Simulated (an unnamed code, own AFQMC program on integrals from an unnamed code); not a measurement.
# C₂H₃O (doublet): quantum Monte Carlo beside coupled cluster as a fragment species, def2-TZVP

Aim: compute C₂H₃O (doublet) with auxiliary-field quantum Monte Carlo on the same integrals as coupled cluster, and set the energies side by side.

Computed with the unnamed code, Gaussian basis, and an in-house AFQMC program on its integrals; all values are calculated. Level: def2-TZVP, frozen cores.

Plan: PBE (unrestricted); r2SCAN (unrestricted); CCSD(T) on UHF; PBE0 (unrestricted); B3LYP (unrestricted); CCSD(T) on UHF; wB97M-V (unrestricted); B2PLYP (unrestricted); CCSD(T) on UHF; Phaseless AFQMC, CISD trial on UHF; CCSD(T) on ROHF; Phaseless AFQMC, CISD trial on ROHF.

## Step 1: The geometry

The geometry is a PBE0/def2-SVP stationary point (not a proven minimum).

6 atoms, charge 0, spin multiplicity 2.

Atoms are counted from 1 here; the program's logs count them from 0.

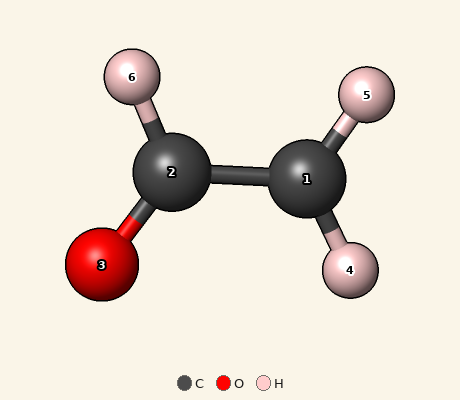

The structure; carbon dark grey, oxygen red, hydrogen pink; atoms are numbered from 1 in the order of the file.

## Step 2: PBE (unrestricted)

Input file in.yaml:

```yaml
crystal:
  periodic: [false, false, false]
  atoms:
    - {symbol: C, position_ang: [-0.585151, 0.204099, 0.043871]}
    - {symbol: C, position_ang: [0.660534, -0.412678, 0.370828]}
    - {symbol: O, position_ang: [1.049668, -1.455015, -0.144199]}
    - {symbol: H, position_ang: [-1.230249, -0.269538, -0.701480]}
    - {symbol: H, position_ang: [-0.902355, 1.134280, 0.522328]}
    - {symbol: H, position_ang: [1.284244, 0.108463, 1.137402]}
basis:
  gaussian: {orbitals: def2-TZVP}
magnetization: {spin_polarized: true, initial_magnetization: 1}
hamiltonian: {xc: {name: PBE}}
output: {orbitals: {seedname: orbitals}}
```

On the command line:

```console
$ dft run in.yaml --threads 1 --pin off --events-out ev --progress --plain --max-ram 8192MiB --backend cpu
```

What it wrote:

```text
Functional definition: PBE
  name "PBE"
  cite "Perdew, Burke & Ernzerhof, Phys. Rev. Lett. 77, 3865 (1996) doi:10.1103/PhysRevLett.77.3865"
  parent pbe
  parameter kappa = 0.804
  parameter beta = 0.06672455060314922
  exchange = pbe_x(kappa = kappa, mu = beta*pi^2/3)
  correlation = pbe_c(beta = beta)
643 factors; their error is unknown
mean field evaluation 1: about -4158.9654 eV, gradient 3.7e1 eV
mean field evaluation 2: about -4140.8426 eV, gradient 7.1e1 eV
mean field evaluation 4: about -4164.6549 eV, gradient 3.5e0 eV
mean field evaluation 8: about -4164.7453 eV, gradient 6.4e-2 eV
mean field evaluation 16: about -4164.7205 eV, gradient 6.0e-5 eV
mean field -4164.72052409 eV, -153.0506563115 hartree, gradient 1.0e-5 eV, S^2 0.758043; 3 other end points of the search recorded, 0 dependent functions left out
reference -4164.72055536 eV, -153.0506574606 hartree; 12, 11 occupied and 99, 100 virtual orbitals, 643 factors
Total energy: -4164.72055536 eV, -153.0506574606 hartree
```

Run time: 2.5 s. Hardware: 1 thread of AMD EPYC 7R13 (Zen 3), shared host; peak memory 1.7 GiB.

From the report: ⟨S²⟩ of the determinant 0.758 (pure doublet: 0.75).

## Step 3: r2SCAN (unrestricted)

Changes to in.yaml since step 2:

```diff
@@ -12,3 +12,2 @@
 magnetization: {spin_polarized: true, initial_magnetization: 1}
-hamiltonian: {xc: {name: PBE}}
-output: {orbitals: {seedname: orbitals}}
+hamiltonian: {xc: {name: r2SCAN}}
```

The command is unchanged.

What it wrote:

```text
Functional definition: r2SCAN
  name "r2SCAN"
  cite "Furness, Kaplan, Ning, Perdew & Sun, J. Phys. Chem. Lett. 11, 8208 (2020) doi:10.1021/acs.jpclett.0c02405"
  cite "Furness, Kaplan, Ning, Perdew & Sun, J. Phys. Chem. Lett. 11, 9248 (2020) doi:10.1021/acs.jpclett.0c03077"
  parent r2scan
  parameter k0 = 0.174
  parameter k1 = 0.065
  parameter a1 = 4.9479
  exchange = r2scan_x(k0 = k0, k1 = k1, a1 = a1)
  correlation = r2scan_c
643 factors; their error is unknown
mean field evaluation 1: about -4162.7058 eV, gradient 3.4e1 eV
mean field evaluation 2: about -4156.6268 eV, gradient 5.2e1 eV
mean field evaluation 4: about -4167.4231 eV, gradient 2.5e0 eV
mean field evaluation 8: about -4167.4587 eV, gradient 2.0e-1 eV
mean field evaluation 16: about -4167.4360 eV, gradient 4.8e-3 eV
mean field -4167.43601575 eV, -153.1504487894 hartree, gradient 8.0e-5 eV, S^2 0.771807; 3 other end points of the search recorded, 0 dependent functions left out
reference -4167.43602549 eV, -153.1504491472 hartree; 12, 11 occupied and 99, 100 virtual orbitals, 643 factors
Total energy: -4167.43602549 eV, -153.1504491472 hartree
```

Run time: 4.8 s. Hardware: 1 thread of AMD EPYC 7R13 (Zen 3), shared host; peak memory 1.7 GiB.

From the report: ⟨S²⟩ of the determinant 0.772 (pure doublet: 0.75).

## Step 4: CCSD(T) on UHF

Changes to in.yaml since step 3:

```diff
@@ -12,2 +12,2 @@
 magnetization: {spin_polarized: true, initial_magnetization: 1}
-hamiltonian: {xc: {name: r2SCAN}}
+correlation: {method: ccsd_t, electrons: outside_noble_gas, hamiltonian_folder: ham}
```

On the command line:

```console
$ dft run in.yaml --threads 1 --pin off --events-out ev --progress --plain --max-ram 24576MiB --backend cuda --devices 0, --max-vram 18GiB
```

What it wrote (excerpt; [...] marks lines left out):

```text
Functional definition: HF
  name "HF"
  cite "Fock, Z. Phys. 61, 126 (1930) doi:10.1007/BF01340294"
  parent pbe
[...]
752 factors; integrals over basis functions are off by at most 1.1e-3 eV
[...]
mean field -4145.98022753 eV, -152.3619631153 hartree, gradient 1.3e-6 eV, S^2 0.916270; 2 other end points of the search recorded, 0 dependent functions left out
determinant -4145.98022753 eV, -152.3619631153 hartree, with singles and doubles -4160.65167433 eV, -152.9011288406 hartree
determinant -4144.52902195 eV, -152.3086322942 hartree, with singles and doubles -4159.21499560 eV, -152.8483318710 hartree
determinant -4144.52376802 eV, -152.3084392156 hartree, with singles and doubles -4159.23853919 eV, -152.8491970820 hartree
3 core orbitals not correlated: weight in the atoms' cores, before any rotation towards them, 1.000 or more for the frozen orbitals, at most 0.000 for the correlated occupied ones
reference -4145.98022753 eV, -152.3619631153 hartree; 9, 8 occupied and 99, 100 virtual orbitals, 752 factors
second order -13.63615442 eV of doubles, -0.00000000 eV of singles
cycle   1  -14.56886343 eV  change    -1.2e0 eV  update   2.2e-2
[...]
cycle  11  -14.60796192 eV  change    4.1e-6 eV  update   6.2e-6
perturbative correction -0.58883393 eV, -0.0216392478 hartree
Total energy: -4161.17702338 eV, -152.9204350621 hartree
```

It took 8.5 s on 1 × NVIDIA H100 80GB HBM3 with 1 thread of AMD EPYC 7R13 (Zen 3), shared host; peak host memory 1.7 GiB.

From the report: ⟨S²⟩ of the determinant 0.916 (pure doublet: 0.75); correlation -15.1968 eV; T1 0.031; largest double amplitude 0.07.

This run also writes the integrals to the folder ham.

## Step 5: PBE0 (unrestricted)

Changes to in.yaml since step 4:

```diff
@@ -12,2 +12,3 @@
 magnetization: {spin_polarized: true, initial_magnetization: 1}
-correlation: {method: ccsd_t, electrons: outside_noble_gas, hamiltonian_folder: ham}
+hamiltonian: {xc: {name: PBE0}}
+output: {orbitals: {seedname: orbitals}}
```

On the command line:

```console
$ dft run in.yaml --threads 1 --pin off --events-out ev --progress --plain --max-ram 8192MiB --backend cpu
```

What it wrote:

```text
Functional definition: PBE0
  name "PBE0"
  cite "Adamo & Barone, J. Chem. Phys. 110, 6158 (1999) doi:10.1063/1.478522"
  cite "Perdew, Burke & Ernzerhof, Phys. Rev. Lett. 77, 3865 (1996) doi:10.1103/PhysRevLett.77.3865"
  parent pbe
  parameter a = 0.25
  parameter kappa = 0.804
  parameter beta = 0.06672455060314922
  exchange = (1 - a)*pbe_x(kappa = kappa, mu = beta*pi^2/3) + a*exact_x
  correlation = pbe_c(beta = beta)
643 factors; their error is unknown
mean field evaluation 1: about -4161.0851 eV, gradient 3.0e1 eV
mean field evaluation 2: about -4157.4684 eV, gradient 4.4e1 eV
mean field evaluation 4: about -4164.8396 eV, gradient 1.9e0 eV
mean field evaluation 8: about -4164.8606 eV, gradient 9.6e-2 eV
mean field evaluation 16: about -4164.8600 eV, gradient 2.9e-4 eV
mean field -4164.85998137 eV, -153.0557812720 hartree, gradient 2.7e-5 eV, S^2 0.772095; 2 other end points of the search recorded, 0 dependent functions left out
reference -4164.86000440 eV, -153.0557821181 hartree; 12, 11 occupied and 99, 100 virtual orbitals, 643 factors
Total energy: -4164.86000440 eV, -153.0557821181 hartree
```

Run time: 2.5 s. Hardware: 1 thread of AMD EPYC 7R13 (Zen 3), shared host; peak memory 1.7 GiB.

From the report: ⟨S²⟩ of the determinant 0.772 (pure doublet: 0.75).

## Step 6: B3LYP (unrestricted)

Changes to in.yaml since step 5:

```diff
@@ -12,3 +12,2 @@
 magnetization: {spin_polarized: true, initial_magnetization: 1}
-hamiltonian: {xc: {name: PBE0}}
-output: {orbitals: {seedname: orbitals}}
+hamiltonian: {xc: {name: B3LYP}}
```

Same command.

What it wrote (excerpt; [...] marks lines left out):

```text
Functional definition: B3LYP
  name "B3LYP"
  cite "Stephens, Devlin, Chabalowski & Frisch, J. Phys. Chem. 98, 11623 (1994) doi:10.1021/j100096a001"
  cite "Becke, Phys. Rev. A 38, 3098 (1988) doi:10.1103/PhysRevA.38.3098"
  cite "Lee, Yang & Parr, Phys. Rev. B 37, 785 (1988) doi:10.1103/PhysRevB.37.785"
  cite "Vosko, Wilk & Nusair, Can. J. Phys. 58, 1200 (1980) doi:10.1139/p80-159"
[...]
643 factors; their error is unknown
[...]
mean field -4169.84080252 eV, -153.2388230728 hartree, gradient 2.4e-5 eV, S^2 0.766737; 2 other end points of the search recorded, 0 dependent functions left out
reference -4169.84101075 eV, -153.2388307252 hartree; 12, 11 occupied and 99, 100 virtual orbitals, 643 factors
Total energy: -4169.84101075 eV, -153.2388307252 hartree
```

Wall time 2.5 s (1 thread of AMD EPYC 7R13 (Zen 3), shared host); peak memory 1.7 GiB.

From the report: ⟨S²⟩ of the determinant 0.767 (pure doublet: 0.75).

## Step 7: CCSD(T) on UHF

Changes to in.yaml since step 6:

```diff
@@ -10,4 +10,4 @@
 basis:
-  gaussian: {orbitals: def2-TZVP}
+  gaussian: {orbitals: def2-TZVPP}
 magnetization: {spin_polarized: true, initial_magnetization: 1}
-hamiltonian: {xc: {name: B3LYP}}
+correlation: {method: ccsd_t, electrons: outside_noble_gas}
```

On the command line:

```console
$ dft run in.yaml --threads 1 --pin off --events-out ev --progress --plain --max-ram 24576MiB --backend cuda --devices 0, --max-vram 18GiB
```

What it wrote (excerpt; [...] marks lines left out):

```text
Functional definition: HF
  name "HF"
  cite "Fock, Z. Phys. 61, 126 (1930) doi:10.1007/BF01340294"
  parent pbe
[...]
820 factors; integrals over basis functions are off by at most 6.4e-4 eV
[...]
mean field -4146.00798950 eV, -152.3629833491 hartree, gradient 1.4e-6 eV, S^2 0.916338; 2 other end points of the search recorded, 0 dependent functions left out
determinant -4146.00798950 eV, -152.3629833491 hartree, with singles and doubles -4160.90358175 eV, -152.9103862674 hartree
determinant -4144.55937858 eV, -152.3097478796 hartree, with singles and doubles -4159.46947964 eV, -152.8576839870 hartree
determinant -4144.55422999 eV, -152.3095586725 hartree, with singles and doubles -4159.49310787 eV, -152.8585523085 hartree
3 core orbitals not correlated: weight in the atoms' cores, before any rotation towards them, 1.000 or more for the frozen orbitals, at most 0.000 for the correlated occupied ones
reference -4146.00798950 eV, -152.3629833491 hartree; 9, 8 occupied and 123, 124 virtual orbitals, 820 factors
second order -13.84892854 eV of doubles, -0.00000000 eV of singles
cycle   1  -14.75100749 eV  change    -1.3e0 eV  update   2.2e-2
[...]
cycle  11  -14.79024842 eV  change    4.8e-6 eV  update   6.3e-6
perturbative correction -0.60020555 eV, -0.0220571472 hartree
Total energy: -4161.39844348 eV, -152.9285721007 hartree
```

Wall time 8.5 s (1 × NVIDIA H100 80GB HBM3 with 1 thread of AMD EPYC 7R13 (Zen 3), shared host); peak host memory 1.7 GiB.

From the report: ⟨S²⟩ of the determinant 0.916 (pure doublet: 0.75); correlation -15.3905 eV; T1 0.031; largest double amplitude 0.07.

## Step 8: wB97M-V (unrestricted)

Changes to in.yaml since step 7:

```diff
@@ -10,4 +10,5 @@
 basis:
-  gaussian: {orbitals: def2-TZVPP}
+  gaussian: {orbitals: def2-TZVP}
 magnetization: {spin_polarized: true, initial_magnetization: 1}
-correlation: {method: ccsd_t, electrons: outside_noble_gas}
+hamiltonian: {xc: {name: wB97M-V}}
+output: {orbitals: {seedname: orbitals}}
```

On the command line:

```console
$ dft run in.yaml --threads 1 --pin off --events-out ev --progress --plain --max-ram 8192MiB --backend cpu
```

What it wrote (excerpt; [...] marks lines left out):

```text
Functional definition: wB97M-V
  name "wB97M-V"
  cite "Mardirossian & Head-Gordon, J. Chem. Phys. 144, 214110 (2016) doi:10.1063/1.4952647"
  cite "Becke, J. Chem. Phys. 107, 8554 (1997) doi:10.1063/1.475007"
  cite "Vydrov & Van Voorhis, J. Chem. Phys. 133, 244103 (2010) doi:10.1063/1.3521275"
  # Of w^i u^j: cxij and so on, Table III.
[...]
  gx(w, u) = 1 - cx + cx01*u + cx10*w
  gss(w, u) = css00 + css04*u^4 + css10*w + css20*w^2 + css43*w^4*u^3
  gos(w, u) = cos00 + cos10*w + (cos20 + cos21*u)*w^2 + (cos60 + cos61*u)*w^6
[...]
      + integral(e_c_pw_mod_opposite_spin*gos(b97_w_opposite, b97_u_opposite)) + vv10(b, c)
643 factors; their error is unknown
168 factors; integrals over basis functions are off by at most 1.1e-5 eV
[...]
mean field -4167.97175855 eV, -153.1701369741 hartree, gradient 4.3e-5 eV, S^2 0.768407; 2 other end points of the search recorded, 0 dependent functions left out
reference -4167.97179292 eV, -153.1701382369 hartree; 12, 11 occupied and 99, 100 virtual orbitals, 643 factors
Total energy: -4167.97179292 eV, -153.1701382369 hartree
```

Run time: 6.5 s. Hardware: 1 thread of AMD EPYC 7R13 (Zen 3), shared host; peak memory 1.7 GiB.

From the report: ⟨S²⟩ of the determinant 0.768 (pure doublet: 0.75).

## Step 9: B2PLYP (unrestricted)

Changes to in.yaml since step 8:

```diff
@@ -12,3 +12,3 @@
 magnetization: {spin_polarized: true, initial_magnetization: 1}
-hamiltonian: {xc: {name: wB97M-V}}
-output: {orbitals: {seedname: orbitals}}
+hamiltonian: {xc: {name: B2PLYP}}
+correlation: {electrons: outside_noble_gas}
```

The command is unchanged.

What it wrote (excerpt; [...] marks lines left out):

```text
Functional definition: B2PLYP
  name "B2PLYP"
  cite "Grimme, J. Chem. Phys. 124, 034108 (2006) doi:10.1063/1.2148954"
  cite "Becke, Phys. Rev. A 38, 3098 (1988) doi:10.1103/PhysRevA.38.3098"
  cite "Lee, Yang & Parr, Phys. Rev. B 37, 785 (1988) doi:10.1103/PhysRevB.37.785"
[...]
752 factors; integrals over basis functions are off by at most 1.1e-3 eV
[...]
mean field -4161.71488247 eV, -152.9402010191 hartree, gradient 8.1e-6 eV, S^2 0.801219; 2 other end points of the search recorded, 0 dependent functions left out
3 core orbitals not correlated: weight in the atoms' cores, before any rotation towards them, 1.000 or more for the frozen orbitals, at most 0.000 for the correlated occupied ones
reference -4161.71501294 eV, -152.9402058137 hartree; 9, 8 occupied and 99, 100 virtual orbitals, 752 factors
second order -17.04915017 eV of doubles, -0.00000000 eV of singles
Total energy: -4166.31828349 eV, -153.1093728861 hartree
```

Wall time 3.5 s (1 thread of AMD EPYC 7R13 (Zen 3), shared host); peak memory 1.7 GiB.

From the report: ⟨S²⟩ of the determinant 0.801 (pure doublet: 0.75).

## Step 10: CCSD(T) on UHF

Changes to in.yaml since step 9:

```diff
@@ -10,5 +10,4 @@
 basis:
-  gaussian: {orbitals: def2-TZVP}
+  gaussian: {orbitals: "def2-QZVPP.json"}
 magnetization: {spin_polarized: true, initial_magnetization: 1}
-hamiltonian: {xc: {name: B2PLYP}}
-correlation: {electrons: outside_noble_gas}
+correlation: {method: ccsd_t, electrons: outside_noble_gas}
```

On the command line:

```console
$ dft run in.yaml --threads 1 --pin off --events-out ev --progress --plain --max-ram 24576MiB --backend cuda --devices 0, --max-vram 18GiB
```

What it wrote (excerpt; [...] marks lines left out):

```text
Functional definition: HF
  name "HF"
  cite "Fock, Z. Phys. 61, 126 (1930) doi:10.1007/BF01340294"
  parent pbe
[...]
1587 factors; integrals over basis functions are off by at most 7.7e-4 eV
[...]
mean field -4146.19711648 eV, -152.3699336372 hartree, gradient 1.6e-6 eV, S^2 0.915913; 2 other end points of the search recorded, 0 dependent functions left out
determinant -4146.19711648 eV, -152.3699336372 hartree, with singles and doubles -4162.13603894 eV, -152.9556782339 hartree
determinant -4144.75485438 eV, -152.3169314826 hartree, with singles and doubles -4160.69972238 eV, -152.9028945740 hartree
determinant -4144.74957120 eV, -152.3167373293 hartree, with singles and doubles -4160.72711228 eV, -152.9039011341 hartree
3 core orbitals not correlated: weight in the atoms' cores, before any rotation towards them, 1.000 or more for the frozen orbitals, at most 0.000 for the correlated occupied ones
reference -4146.19711648 eV, -152.3699336372 hartree; 9, 8 occupied and 249, 250 virtual orbitals, 1587 factors
second order -14.89005298 eV of doubles, -0.00000000 eV of singles
cycle   1  -15.61315758 eV  change    -1.7e0 eV  update   2.6e-2
[...]
cycle  11  -15.67367677 eV  change    4.3e-6 eV  update   9.3e-6
perturbative correction -0.67245114 eV, -0.0247121234 hartree
Total energy: -4162.54324439 eV, -152.9706427580 hartree
```

Wall time 14 s (1 × NVIDIA H100 80GB HBM3 with 1 thread of AMD EPYC 7R13 (Zen 3), shared host); peak host memory 1.7 GiB.

From the report: ⟨S²⟩ of the determinant 0.916 (pure doublet: 0.75); correlation -16.3461 eV; T1 0.032; largest double amplitude 0.05.

## Step 11: Phaseless AFQMC, CISD trial on UHF

It reads the integrals that the CCSD(T) run on this determinant wrote.

On the command line:

```console
$ afqmc ham --method phaseless --trial cisd --walkers 1200 --populations 20 --least-time 60 --time-step 0.005 --steps-per-block 50 --equilibration-blocks 28 --max-blocks 4000 --target-error 0.00024 --factor-cut 1e-05 --start spin_pure --seed 7861 --release-times 0.24,0.51,0.99,1.5 --release-step 0.03 --release-every 4 --taylor-order 6
```

What it wrote:

```text
orbitals 108  electrons 9 8  factors 752 of 752
reference energy -152.36196312 Eh
CCSD correlation -0.53683283 Eh in 14 cycles, weight of the determinant in the CISD state 0.8229
energy of the start -152.877021 Eh
 block  time / (1/Eh)  mean weight  energy / Eh
     1     0.250  1.0004  -152.885840
     2     0.500  0.9998  -152.900691
     3     0.750  0.9992  -152.907657
     4     1.000  0.9994  -152.910706
     5     1.250  1.0007  -152.915377
     6     1.500  0.9996  -152.919859
     7     1.750  1.0009  -152.920985
     8     2.000  1.0005  -152.919950
     9     2.250  0.9991  -152.916959
    10     2.500  1.0012  -152.918783
    13     3.250  1.0004  -152.924338
    16     4.000  1.0009  -152.921631
    19     4.750  0.9991  -152.924569
    22     5.500  1.0010  -152.920782
    25     6.250  1.0004  -152.919650
    28     7.000  0.9990  -152.922657
    31     7.750  1.0003  -152.922737
    34     8.500  0.9999  -152.920631
    37     9.250  1.0003  -152.922952
    40    10.000  0.9987  -152.925269
    43    10.750  1.0008  -152.924399
    46    11.500  1.0000  -152.923891
    49    12.250  1.0004  -152.921400
    52    13.000  0.9999  -152.922666
    55    13.750  0.9998  -152.922218
    58    14.500  0.9998  -152.922999
    61    15.250  1.0011  -152.920266
    64    16.000  1.0006  -152.923653
    67    16.750  0.9995  -152.923199
    70    17.500  1.0004  -152.925696
    73    18.250  0.9999  -152.923880
    76    19.000  0.9996  -152.922536
    79    19.750  0.9991  -152.922355
    82    20.500  1.0006  -152.921747
    85    21.250  0.9998  -152.922202
    88    22.000  0.9999  -152.921790
    91    22.750  1.0006  -152.921588
    94    23.500  1.0004  -152.920978
    97    24.250  1.0003  -152.925308
   100    25.000  0.9999  -152.921075
   103    25.750  0.9990  -152.921526
   106    26.500  0.9996  -152.926370
   109    27.250  0.9993  -152.923420
   112    28.000  0.9998  -152.924102
   115    28.750  1.0005  -152.926095
   118    29.500  1.0016  -152.926040
   121    30.250  1.0003  -152.924851
   124    31.000  0.9996  -152.920279
   127    31.750  0.9999  -152.920478
   130    32.500  1.0005  -152.923532
   133    33.250  0.9999  -152.921816
   136    34.000  1.0006  -152.920184
   139    34.750  1.0009  -152.918123
   142    35.500  1.0005  -152.918412
   145    36.250  1.0003  -152.916473
   148    37.000  1.0007  -152.920608
   151    37.750  0.9989  -152.920517
   154    38.500  1.0003  -152.920504
   157    39.250  1.0017  -152.923509
error from the spread of 20 populations
released: time / (1/Eh)  energy / Eh  error  mean overlap
  0.24  -152.922348  0.000402  0.9925
  0.51  -152.921977  0.000341  0.9950
  0.99  -152.922801  0.000341  0.9737
  1.50  -152.923023  0.000511  0.9589
energy -152.922054 +/- 0.000231 Eh
```

Energy -4161.2211 ± 0.0063 eV. Caveats: constraint bias not in the error.

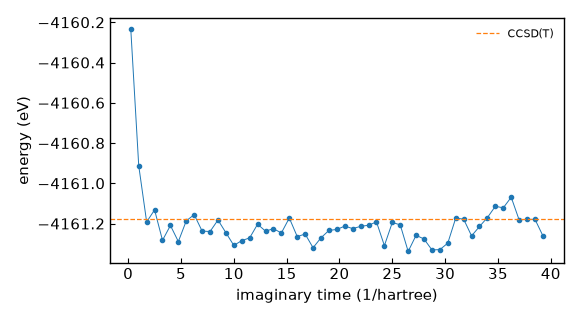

Block energies along the walk.

(Part 1 of 2 ends here.)
